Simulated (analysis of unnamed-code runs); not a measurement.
# A hopping polaron: electron on V in VClO

In VClO (Pmmn) one electron was added, which traps itself on a V atom with the lattice distorted round it. The picture follows the energy (PBEsol+U, 48 atoms) while all atoms move in a straight line from the structure with the electron on one atom to that with it on another, 3.3 Å away, keeping the lowest state found at each point.

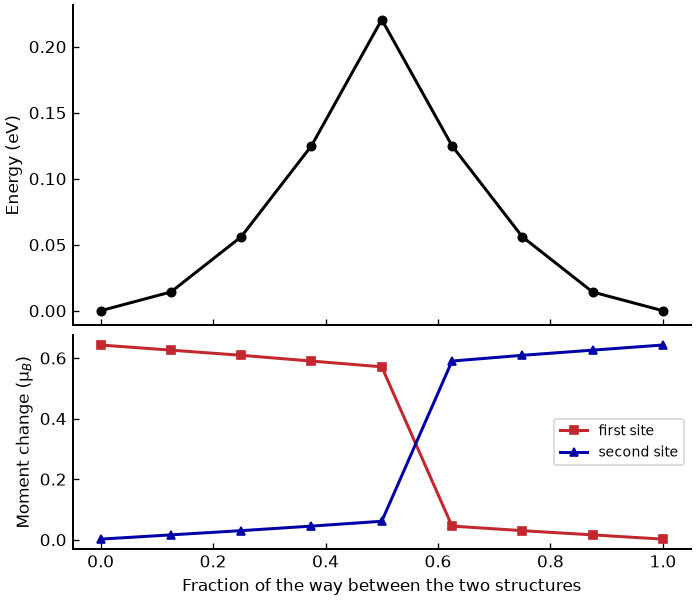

The energy rises to about 0.22 eV, where the state with the electron on the first atom crosses that with it on the second, 0.50 of the way along, and both ends are alike. At the start the electron sits on the first V atom, whose moment differs from that in the host by 0.64 μB; at the end it sits on the second. The straight line between the structures isn't the lowest path, and only a few of its points were run, so this is a rough figure for the barrier. Both the trapping and the barrier depend on the U that was chosen.

Values given without a source come from calculations.

Measured cost of this study's runs, whether or not they are used above (PBEsol+U, spin-polarised, VClO, 48 atoms, k-mesh 1×1×1, cutoff 420 eV), all on 4 threads of Arm Neoverse V2, shared host:

| run | charge | runs | wall time |
| --- | --- | --- | --- |
| relaxation of atoms | 0 | 1 | 71 s |
| relaxation of atoms | -1 | 2 | 74 s each |
| SCF, from a saved state | -1 | 10 | 19 to 21 s each |
| SCF | -1 | 1 | 48 s |

Each time is that of one step. Some steps read the files of earlier runs, which need not all be listed here.
